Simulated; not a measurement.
# CaC2: turned molecular ions

This session takes CaC2 and sets out to relax the crystal and see how much the orientation of its molecular ions matters.

Program: an electronic-structure code. Level of theory: DFT PBE+D3(BJ), scalar-relativistic, plane waves, PAW. These are calculated values, not measurements.

3 further runs of the same task are left out: 3 set aside as unsound or not needed.

## Step 1: Starting point

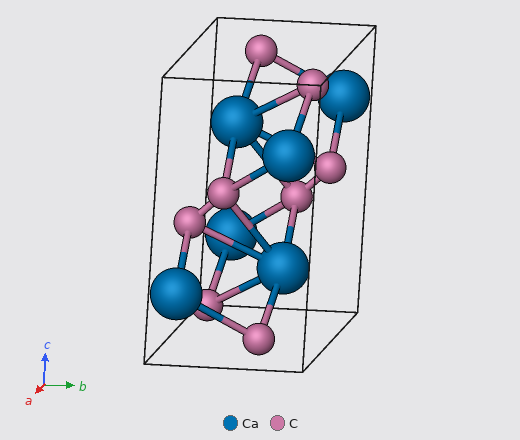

The starting structure, seen slightly off an axis (calcium blue, carbon pink). The cell drawn here is the conventional one.

As a file:

```
CELL_PARAMETERS angstrom
3.29783 -2.08129 0.00000
3.29783 2.08129 0.00000
-2.19799 0.00000 7.04938
ATOMIC_POSITIONS crystal
Ca 0.17452 0.82548 0.75000
Ca 0.82548 0.17452 0.25000
C 0.42071 0.13967 0.56012
C 0.86033 0.57929 0.93988
C 0.13967 0.42071 0.06012
C 0.57929 0.86033 0.43988
```

The structure comes from the Materials Project (structure only).

## Step 2: Quick check of gap, pressure and forces

File input.yaml:

```yaml
crystal:
  lattice:
    - [3.2978277678, -2.0812861466, 0.0]
    - [3.2978277678, 2.0812861466, 0.0]
    - [-2.19799137, 0.0, 7.049379776]
  atoms:
    - { symbol: Ca, position: [0.17451595, 0.82548405, 0.75] }
    - { symbol: Ca, position: [0.82548405, 0.17451595, 0.25] }
    - { symbol: C, position: [0.4207051, 0.1396728, 0.56011691] }
    - { symbol: C, position: [0.8603272, 0.5792949, 0.93988309] }
    - { symbol: C, position: [0.1396728, 0.4207051, 0.06011691] }
    - { symbol: C, position: [0.5792949, 0.8603272, 0.43988309] }
basis:
  ecutwfc: 420
kpoints:
  mp_grid: { grid: [6, 6, 4] }
hamiltonian:
  xc: pbe
  dispersion: d3bj
scf:
  occupations: { method: gaussian, width: 0.1 }
output:
  forces: true
  stress: true
  eigenvalues: true
```

On the command line:

```console
dft run input.yaml --threads 2 --pin off --max-ram 5120MiB --backend cpu --events-out ev --progress --plain --runs-dir out
```

Log, shortened:

```text
[...]
SCF converged after 6 iterations
Free energy (F): -4638.550469 eV
[...]
E sigma→0 (E₀):  -4638.550469 eV
Fermi energy:    5.360707 eV
[...]
--- Forces (eV/Å), atoms counted from 1 ---
  atom   1  Ca    -0.00000000    -0.05561215     0.00000000
  atom   2  Ca     0.00000000     0.05561215    -0.00000000
  atom   3  C      0.05114167     0.34137661     0.32852084
  atom   4  C     -0.05114167     0.34137661    -0.32852084
  atom   5  C      0.05114167    -0.34137661     0.32852084
  atom   6  C     -0.05114167    -0.34137661    -0.32852084
[...]
--- Stress (GPa, compression-positive) ---
       -1.408198       0.000000       0.072319
        0.000000      -0.508828      -0.000000
        0.072327      -0.000000      -0.373320
  P = ⅓ Tr σ = -0.7634 GPa (-7.634 kbar)
--- Band table (eV; the first three rows and the last of 47) ---
  k-point 0: bands = ["-34.1565", "-34.1493", "-15.3035", "-15.1765", "-15.1181", "-15.1141", "-15.1092", "-15.1051", "-7.9511", "-7.5769", "0.2789", "2.0178", "2.4085", "3.2500", "3.5097", "3.5278", "3.8394", "4.0115", "7.5519", "8.3789", "8.8180", "9.3693", "10.1440"]
[...]
```

It took 2.3 s on 2 threads of Intel Xeon Platinum 8488C (Sapphire Rapids), shared host; peak memory 0.42 GiB.

The probe gives pressure -0.8 GPa, largest force 0.48 eV/Å, gap on this mesh 2.04 eV. By this gap the next run takes a mesh of 8×8×4 and a smearing of 0.02 eV.

## Step 3: Full relaxation

input.yaml: that of step 2 with these lines changed.

```diff
@@ -15,3 +15,3 @@
 kpoints:
-  mp_grid: { grid: [6, 6, 4] }
+  mp_grid: { grid: [8, 8, 4] }
 hamiltonian:
@@ -20,3 +20,3 @@
 scf:
-  occupations: { method: gaussian, width: 0.1 }
+  occupations: { method: gaussian, width: 0.02 }
 output:
@@ -25 +25,10 @@
   eigenvalues: true
+  write_density: true
+  write_potential: true
+  elf: true
+  volumetric_format: npy
+relax:
+  adjacent_minimum: "off"
+  f_tol: 0.02
+  max_steps: 70
+  cell: { stress_tol: 0.1 }
```

On the command line:

```console
dft run input.yaml --threads 2 --pin off --max-ram 5120MiB --backend cpu --events-out ev --progress --plain --runs-dir out
```

Log:

```text
Warning: RAYON_NUM_THREADS=2 ignored (pool sized by the plan → 2); use --threads N
Engine: dft, x86_64-unknown-linux-gnu
Pseudopotentials: kind: paw
Pseudopotential: Ca, paw, valence charge 10, recommended cutoff 420 eV (normal), Ca.paw
Pseudopotential: C, paw, valence charge 4, recommended cutoff 420 eV (normal), C.paw
Functional definition: PBE
  parameter kappa = 0.804
  parameter beta = 0.06672455060314922
  exchange = pbe_x(kappa = kappa, mu = beta*pi^2/3)
  correlation = pbe_c(beta = beta)
Crystal: 6 atoms, lattice volume = 96.770 Å³
Basis set: ecut = 420 eV, 1885 PW (Γ), exchange–correlation on 54×54×100 points (8 copies of the dense FFT grid, shifted against one another)
Bands: 24, of which v1, the nominal top of the filled ones, is band 18 counted from 1 (17 counted from 0)
Symmetry: 4 space group operations
Space group: C2/c (ITA 15), of the structure as read, at distance tolerance 4.6e-5 Å
k-points: 78 of 256
Non-local potential: Ca, projectors of the file, l = 0: 3, l = 1: 2, l = 2: 2
Non-local potential: C, projectors of the file, l = 0: 2, l = 1: 2, l = 2: 1
PAW form: soft (Blöchl's): semilocal exchange-correlation on the pseudo side does not see the compensation charge
PAW one-centre angular grid: Ca, 110 points (default); XC on 64 Gauss nodes
PAW one-centre angular grid: C, 110 points (default); XC on 64 Gauss nodes
Initial density: superposition of atomic densities (neutral atoms: chi_scale 0, normalization atom), corrected by the library's trained network
Initial wavefunctions: pseudopotential atomic-orbital guess
Functional: x = pbe(κ = 0.804, μ = 0.2195149727645171), c = pbe(β = 0.06672455060314922)
SCF iter   1: F=—  HF=-4638.543646 eV  |F-HF|=—  |Δ(HF+E_count)|=         —  Δρ=1.90e-3  dr2=3.60e-3  ethr=1.77e-3  ⟨swp⟩=9.1  Hψ=11192  notcnv=0  defer=1
preconditioner: auto → Resta (q_TF=auto, 2.314 Å⁻¹)  ε∞=3.0  [insulator: Δε(μ)=2.028 eV  Ē_g=14.936 eV  σ=0.020 eV  W_gap=1.00  n_scr=22 (ndim 8)  ℏωp=21.4 eV  f_vac=0.000  D(μ)=0.00/eV (n_scr^D=0)  ε∞_Penn≈3.0]
SCF iter   2: F=—  HF=-4638.548601 eV  |F-HF|=—  |Δ(HF+E_count)|=   4.96e-3  Δρ=1.04e-3  dr2=9.41e-4  ethr=1.00e-5  ⟨swp⟩=2.1  Hψ=3642  notcnv=0  defer=140
SCF iter   3: F=—  HF=-4638.550450 eV  |F-HF|=—  |Δ(HF+E_count)|=   1.85e-3  Δρ=2.84e-4  dr2=1.00e-4  ethr=2.61e-6  ⟨swp⟩=2.7  Hψ=3000  notcnv=0  defer=140
SCF iter   4: F=—  HF=-4638.550486 eV  |F-HF|=—  |Δ(HF+E_count)|=   3.59e-5  Δρ=7.73e-5  dr2=5.93e-6  ethr=2.79e-7  ⟨swp⟩=2.0  Hψ=2362  notcnv=0  defer=140
SCF iter   5: F=—  HF=-4638.550510 eV  |F-HF|=—  |Δ(HF+E_count)|=   2.41e-5  Δρ=2.04e-5  dr2=3.25e-7  ethr=1.65e-8  ⟨swp⟩=3.0  Hψ=3006  notcnv=0  defer=140
SCF iter   6: F=-4638.550510 eV  HF=-4638.550510 eV  |F-HF|=2.16e-9  |Δ(HF+E_count)|=   4.60e-7  Δρ=4.71e-6  dr2=1.53e-8  ethr=2.78e-10  ⟨swp⟩=14.2  Hψ=13875  notcnv=0
SCF 1 converged in 6 iterations: F = -4638.550510 eV  dr2 = 1.53e-8
relax step   1: F+E_penalty+E_count = -4638.55051031 eV  Δ(F+E_penalty+E_count) = +0.000e0 eV  max|allowed force component| = 3.416e-1 eV/Å  Δτ_max = 0.0000 Å  P = -0.764 GPa  Ω = 96.770 Å³  (6 SCF iters, dr2 threshold 1.00e-7 eV, accepted)
Crystal: 6 atoms, lattice volume = 92.679 Å³
Basis set: ecut = 420 eV, 1827 PW (Γ), exchange–correlation on 54×54×100 points (8 copies of the dense FFT grid, shifted against one another)
Initial density: handed on by an earlier stage of this run
Initial wavefunctions: those handed on with the density
iter 1 solved again at ethr=2.33e-5 eV; its pass at ethr=3.10e-3 eV (dr2=8.37e-3 eV) is discarded
SCF iter   1: F=—  HF=-4638.561487 eV  |F-HF|=—  |Δ(HF+E_count)|=         —  Δρ=3.19e-3  dr2=8.36e-3  ethr=2.33e-5  ⟨swp⟩=2.1  Hψ=12585  notcnv=0
preconditioner: auto → Resta (q_TF=auto, 2.330 Å⁻¹)  ε∞=3.1  [insulator: Δε(μ)=1.889 eV  Ē_g=14.953 eV  σ=0.020 eV  W_gap=1.00  n_scr=22 (ndim 8)  ℏωp=21.8 eV  f_vac=0.000  D(μ)=0.00/eV (n_scr^D=0)  ε∞_Penn≈3.1]
SCF iter   2: F=—  HF=-4638.559824 eV  |F-HF|=—  |Δ(HF+E_count)|=   1.66e-3  Δρ=1.69e-3  dr2=2.46e-3  ethr=2.32e-5  ⟨swp⟩=2.1  Hψ=2467  notcnv=0
SCF iter   3: F=—  HF=-4638.559469 eV  |F-HF|=—  |Δ(HF+E_count)|=   3.55e-4  Δρ=2.75e-4  dr2=8.33e-5  ethr=6.84e-6  ⟨swp⟩=3.0  Hψ=3588  notcnv=0
SCF iter   4: F=—  HF=-4638.559504 eV  |F-HF|=—  |Δ(HF+E_count)|=   3.47e-5  Δρ=7.76e-5  dr2=4.80e-6  ethr=2.32e-7  ⟨swp⟩=2.0  Hψ=2496  notcnv=0
SCF iter   5: F=-4638.559509 eV  HF=-4638.559509 eV  |F-HF|=4.41e-7  |Δ(HF+E_count)|=   5.15e-6  Δρ=2.20e-5  dr2=4.93e-7  ethr=1.67e-9  ⟨swp⟩=12.1  Hψ=14884  notcnv=0
SCF 2 converged in 5 iterations: F = -4638.559509 eV  dr2 = 4.93e-7
relax step   2: F+E_penalty+E_count = -4638.55950920 eV  Δ(F+E_penalty+E_count) = -8.999e-3 eV  max|allowed force component| = 5.363e-2 eV/Å  Δτ_max = 0.0123 Å  P = +1.332 GPa  Ω = 92.679 Å³  energy of the carried Pulay correction = +5.460e-3 eV  (5 SCF iters, dr2 threshold 6.00e-7 eV, accepted)
Crystal: 6 atoms, lattice volume = 94.624 Å³
Basis set: ecut = 420 eV, 1865 PW (Γ), exchange–correlation on 54×54×100 points (8 copies of the dense FFT grid, shifted against one another)
iter 1 solved again at ethr=8.49e-6 eV; its pass at ethr=3.10e-3 eV (dr2=3.06e-3 eV) is discarded
SCF iter   1: F=—  HF=-4638.566171 eV  |F-HF|=—  |Δ(HF+E_count)|=         —  Δρ=1.69e-3  dr2=2.77e-3  ethr=8.49e-6  ⟨swp⟩=2.0  Hψ=11532  notcnv=0
preconditioner: auto → Resta (q_TF=auto, 2.322 Å⁻¹)  ε∞=3.1  [insulator: Δε(μ)=1.915 eV  Ē_g=14.923 eV  σ=0.020 eV  W_gap=1.00  n_scr=22 (ndim 8)  ℏωp=21.6 eV  f_vac=0.000  D(μ)=0.00/eV (n_scr^D=0)  ε∞_Penn≈3.1]
SCF iter   2: F=—  HF=-4638.565491 eV  |F-HF|=—  |Δ(HF+E_count)|=   6.80e-4  Δρ=8.14e-4  dr2=6.58e-4  ethr=7.70e-6  ⟨swp⟩=2.2  Hψ=2674  notcnv=0
SCF iter   3: F=—  HF=-4638.565365 eV  |F-HF|=—  |Δ(HF+E_count)|=   1.26e-4  Δρ=1.89e-4  dr2=4.07e-5  ethr=1.83e-6  ⟨swp⟩=2.4  Hψ=3172  notcnv=0
SCF iter   4: F=—  HF=-4638.565382 eV  |F-HF|=—  |Δ(HF+E_count)|=   1.76e-5  Δρ=4.32e-5  dr2=1.81e-6  ethr=1.13e-7  ⟨swp⟩=2.0  Hψ=2471  notcnv=0
SCF iter   5: F=-4638.565384 eV  HF=-4638.565384 eV  |F-HF|=1.67e-7  |Δ(HF+E_count)|=   1.90e-6  Δρ=1.23e-5  dr2=1.43e-7  ethr=1.67e-9  ⟨swp⟩=11.7  Hψ=14376  notcnv=0
SCF 3 converged in 5 iterations: F = -4638.565384 eV  dr2 = 1.43e-7
relax step   3: F+E_penalty+E_count = -4638.56538420 eV  Δ(F+E_penalty+E_count) = -5.875e-3 eV  max|allowed force component| = 3.474e-2 eV/Å  Δτ_max = 0.0048 Å  P = +0.045 GPa  Ω = 94.624 Å³  energy of the carried Pulay correction = +2.834e-3 eV  (5 SCF iters, dr2 threshold 6.00e-7 eV, accepted)
[... 10 lines left out ...]
relax step   4: F+E_penalty+E_count = -4638.56551898 eV  Δ(F+E_penalty+E_count) = -1.348e-4 eV  max|allowed force component| = 1.253e-2 eV/Å  Δτ_max = 0.0047 Å  P = -0.003 GPa  Ω = 94.619 Å³  energy of the carried Pulay correction = +2.842e-3 eV  (5 SCF iters, dr2 threshold 7.54e-8 eV, accepted)
[... 9 lines left out ...]
relax step   5: F+E_penalty+E_count = -4638.56575423 eV  Δ(F+E_penalty+E_count) = -2.352e-4 eV  max|allowed force component| = 1.370e-2 eV/Å  Δτ_max = 0.0024 Å  P = -0.018 GPa  Ω = 94.571 Å³  energy of the carried Pulay correction = +2.905e-3 eV  (5 SCF iters, dr2 threshold 2.80e-8 eV, accepted)
[... 12 lines left out ...]
relax step   6: F+E_penalty+E_count = -4638.56605532 eV  Δ(F+E_penalty+E_count) = -3.011e-4 eV  max|allowed force component| = 2.805e-2 eV/Å  Δτ_max = 0.0065 Å  P = -0.039 GPa  Ω = 94.496 Å³  energy of the carried Pulay correction = +3.007e-3 eV  (7 SCF iters, accepted)
[... 9 lines left out ...]
relax step   7: F+E_penalty+E_count = -4638.56612431 eV  Δ(F+E_penalty+E_count) = -6.899e-5 eV  max|allowed force component| = 1.136e-3 eV/Å  Δτ_max = 0.0036 Å  P = -0.001 GPa  Ω = 94.498 Å³  energy of the carried Pulay correction = +3.003e-3 eV  (5 SCF iters, dr2 threshold 4.92e-8 eV, accepted)
Initial wavefunctions: pseudopotential atomic-orbital guess (no wavefunctions were taken with the density)
iter 1 solved again at ethr=2.63e-7 eV; its pass at ethr=3.10e-3 eV (dr2=9.48e-5 eV) is discarded
SCF iter   1: F=—  HF=-4638.563455 eV  |F-HF|=—  |Δ(HF+E_count)|=         —  Δρ=8.71e-5  dr2=9.86e-7  ethr=2.63e-7  ⟨swp⟩=3.2  Hψ=16143  notcnv=0
preconditioner: auto → Resta (q_TF=auto, 2.323 Å⁻¹)  ε∞=3.1  [insulator: Δε(μ)=1.906 eV  Ē_g=14.940 eV  σ=0.020 eV  W_gap=1.00  n_scr=22 (ndim 8)  ℏωp=21.6 eV  f_vac=0.000  D(μ)=0.00/eV (n_scr^D=0)  ε∞_Penn≈3.1]
SCF iter   2: F=—  HF=-4638.563471 eV  |F-HF|=—  |Δ(HF+E_count)|=   1.63e-5  Δρ=4.53e-5  dr2=2.36e-7  ethr=2.74e-9  ⟨swp⟩=2.0  Hψ=2632  notcnv=0
SCF iter   3: F=—  HF=-4638.563473 eV  |F-HF|=—  |Δ(HF+E_count)|=   1.13e-6  Δρ=4.19e-6  dr2=2.67e-9  ethr=6.55e-10  ⟨swp⟩=2.0  Hψ=2652  notcnv=0
SCF iter   4: F=-4638.563473 eV  HF=-4638.563473 eV  |F-HF|=1.26e-10  |Δ(HF+E_count)|=   1.06e-8  Δρ=4.53e-7  dr2=1.28e-10  ethr=1.00e-12  ⟨swp⟩=8.2  Hψ=9815  notcnv=0
SCF 8 converged in 4 iterations: F = -4638.563473 eV  dr2 = 1.28e-10
relax step   8: F+E_penalty+E_count = -4638.56347258 eV  Δ(F+E_penalty+E_count) = +2.652e-3 eV  max|allowed force component| = 1.241e-3 eV/Å  Δτ_max = 0.0000 Å  P = -0.043 GPa  Ω = 94.498 Å³  stress off target by 6.06e-2 GPa  SCF on the basis re-selected at this cell (its energy is not comparable with the rows above)  (4 SCF iters)
basis re-selected at this cell: Δ(F+E_penalty+E_count) = +2.652e-3 eV, ΔP = -0.042 GPa vs the last step (what re-selecting the basis moved, of the pressure what is left beyond the Pulay correction that the steps carried, after the strain that the cell walked since its last selection, with what the two solves' SCF thresholds leave and, on support functions, any second-order correction that the steps lacked; it is no measure of the basis error at this ecutwfc). This SCF's stress stands 6.06e-2 GPa from its target on what of the cell is left free (relax.cell.stress_tol is 1.00e-1 GPa) and its largest allowed force component is 1.24e-3 eV/Å (relax.f_tol is 2.00e-2 eV/Å): within both
SCF converged after 4 iterations
Free energy (F): -4638.563473 eV
Harris-Foulkes:  -4638.563473 eV  (|F-HF|=1.26e-10)
Internal energy: -4638.563473 eV  (E = F + TS)
E sigma→0 (E₀):  -4638.563473 eV
Fermi energy:    5.529975 eV
--- Per-component energies (eV) ---
  E_band       = -297.733827
  E_kinetic    = 903.846445
  E_local      = -1908.527604  (includes V_loc(G=0)·N_el)
  E_nonlocal   = 239.618845
  E_hartree    = 599.381329
  E_xc         = -464.956070
  E_vxc        = -577.665900  (∫ρ·V_xc dr)
  E_paw        = -2112.155740  (= ΣΔE_a)
  E_vpaw       = -153.768233  (= ΣTr[D̂ρ^β])
  E_aug_tail   = 0.000014  (compensation charges beyond the density's cutoff)
  E_ewald      = -1894.647462
  E_disp       = -1.123229  (pairwise vdW)
  E_smearing   = -0.000000  (= −TS)
  E_closure    = -0.000000  (closes the sum)
  Σ components = -4638.563473   (vs F -4638.563473, Δ=0.00e0)
--- Forces (eV/Å), atoms counted from 1 ---
  atom   1  Ca    -0.00000000     0.00117969     0.00000000
  atom   2  Ca     0.00000000    -0.00117969     0.00000000
  atom   3  C      0.00039225     0.00071219     0.00124124
  atom   4  C     -0.00039225     0.00071219    -0.00124124
  atom   5  C      0.00039225    -0.00071219     0.00124124
  atom   6  C     -0.00039225    -0.00071219    -0.00124124
  max |Σ_I F_I| component: 0.00e0 eV/Å
--- Stress (GPa, compression-positive) ---
       -0.040013       0.000000       0.017320
        0.000000      -0.060608      -0.000000
        0.017320      -0.000000      -0.027956
  P = ⅓ Tr σ = -0.0429 GPa (-0.429 kbar)
--- Band table (eV; the first three rows and the last of 78) ---
  k-point 0: bands = ["-33.8298", "-33.8217", "-14.9973", "-14.8556", "-14.7952", "-14.7890", "-14.7832", "-14.7830", "-7.7632", "-7.3579", "0.4208", "2.2368", "2.5953", "3.4685", "3.7349", "3.7825", "4.0308", "4.2576", "7.7601", "8.5634", "8.9912", "9.6034", "10.4410", "10.9576"]
  k-point 1: bands = ["-33.8286", "-33.8229", "-14.9766", "-14.8760", "-14.7951", "-14.7887", "-14.7851", "-14.7828", "-7.7056", "-7.4193", "0.6071", "1.7868", "2.7562", "3.4014", "3.6069", "3.9935", "4.1231", "4.2577", "7.9265", "8.7904", "8.9865", "9.2268", "10.4661", "10.9508"]
  k-point 2: bands = ["-33.8257", "-33.8257", "-14.9263", "-14.9263", "-14.7932", "-14.7932", "-14.7833", "-14.7833", "-7.5644", "-7.5644", "1.1138", "1.1138", "3.0338", "3.0338", "3.8283", "3.8283", "4.2941", "4.2941", "8.4090", "8.4090", "9.1359", "9.1359", "10.5292", "10.5292"]
  k-point 77: bands = ["-33.8130", "-33.8130", "-14.9681", "-14.9681", "-14.8692", "-14.8692", "-14.8266", "-14.8266", "-7.3431", "-7.3431", "1.4508", "1.4508", "2.1916", "2.1916", "3.3214", "3.3214", "4.0154", "4.0154", "7.8439", "7.8439", "10.2610", "10.2610", "11.6352", "11.6352"]
--- Relaxed structure (7 steps of the walk, 7 accepted, 1 SCFs on fresh bases) ---
  F+E_penalty+E_count = -4638.56347258 eV   max|allowed force component| = 1.241e-3 eV/Å   (the final SCF, on the basis selected at the relaxed cell)
  cell:  # Å, volume = 94.4982 Å³
    - [3.2694621217719493, -2.0587161764108814, 0.022542301877208345]
    - [3.2694621217719493, 2.0587161764108814, 0.022542301877208338]
    - [-2.13089972431366, -9.84471193407753e-18, 7.005043135002118]
  atoms:
    - { symbol: Ca, position: [0.17433403275284148, 0.8256659672471585, 0.7499999999999999] }
    - { symbol: Ca, position: [0.8256659672471585, 0.17433403275284148, 0.25] }
    - { symbol: C, position: [0.423316186615309, 0.1437490136319038, 0.5604801902430356] }
    - { symbol: C, position: [0.856250986368096, 0.576683813384691, 0.9395198097569644] }
    - { symbol: C, position: [0.1437490136319039, 0.42331618661530906, 0.06048019024303567] }
    - { symbol: C, position: [0.5766838133846908, 0.856250986368096, 0.43951980975696425] }
```

Wall time 32 s (2 threads of Intel Xeon Platinum 8488C (Sapphire Rapids), shared host); peak memory 0.5 GiB.

Step by step:

```
step  energy from step 1 (eV/cell)  largest force component (eV/Å)  pressure (GPa)  volume (Å³)
   1                        0.0000                          0.3416           -0.76        96.77
   2                       -0.0090                          0.0536            1.33        92.68
   3                       -0.0149                          0.0347            0.04        94.62
   4                       -0.0150                          0.0125            0.00        94.62
   5                       -0.0152                          0.0137           -0.02        94.57
   6                       -0.0155                          0.0280           -0.04        94.50
   7                       -0.0156                          0.0011            0.00        94.50
   8                       -0.0130                          0.0012           -0.04        94.50
```

Step 1 is the start. Step 8 repeats the geometry before it on a plane-wave basis chosen anew for that cell, so its energy need not be comparable with the rows above.

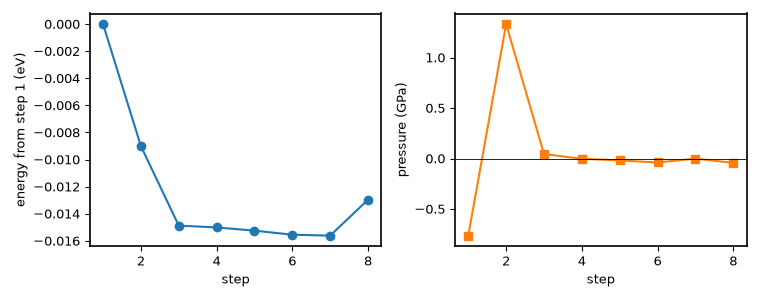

Energy and pressure along the relaxation.

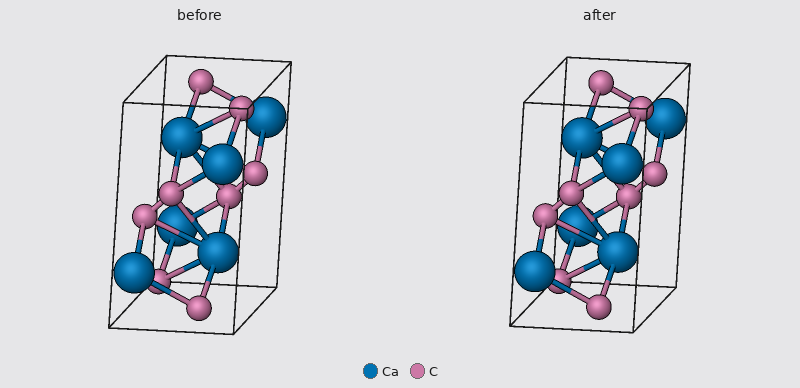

Before and after, at one scale. The change is too small to see at this scale.

Lengths and angles in the start's conventional setting:

|  | before | after | change |
| --- | --- | --- | --- |
| a (Å) | 6.596 | 6.539 | -0.9 % |
| b (Å) | 4.163 | 4.117 | -1.1 % |
| c (Å) | 7.384 | 7.322 | -0.8 % |
| β (°) | 107.32 | 106.52 | -0.7 % |
| volume (Å³/atom) | 16.13 | 15.75 | -2.3 % |
| shortest distance (Å) | 1.252 | 1.257 | +0.4 % |
| space group (0.01 Å) | C2/c | C2/c | same |

The run keeps the 4 symmetry operations of the start, so it could not have lowered the symmetry.

The maps below are laid out on this run's own conventional cell (a, b, c = 6.539, 4.117, 7.322 Å).

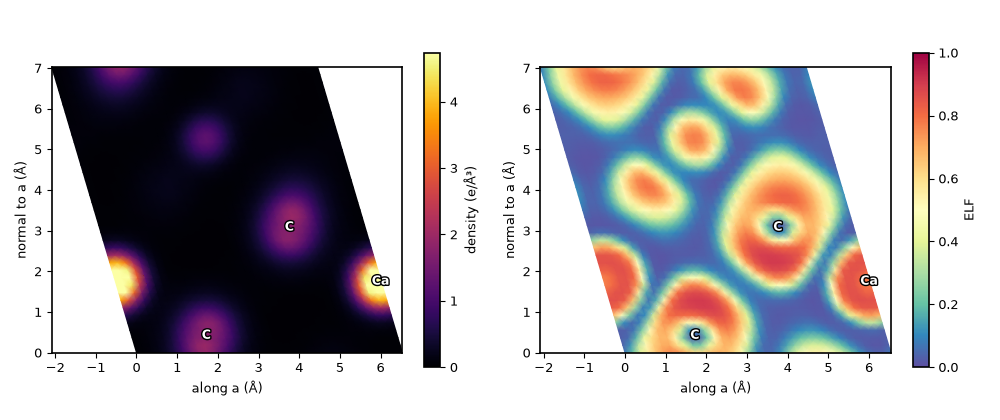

Density (left) and ELF (right) in a lattice plane of the grid's cell (edges 6.54 and 7.32 Å, at 0.140 of the third edge), which holds Ca and C. Only atoms in the plane are labelled; the density scale stops at 4.74 e/Å³. Both are smooth fields of the valence electrons: close to the nuclei they are not physical.

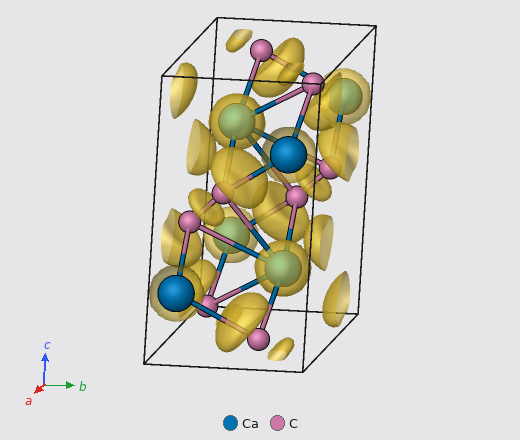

Surface of ELF = 0.83, drawn in one cell.

Outside the cores ELF peaks at 0.96 in the shell around C, 0.8 Å from C; 0.89 on the C–C line, 0.6 Å from C.

(Part 1 of 4 ends here.)
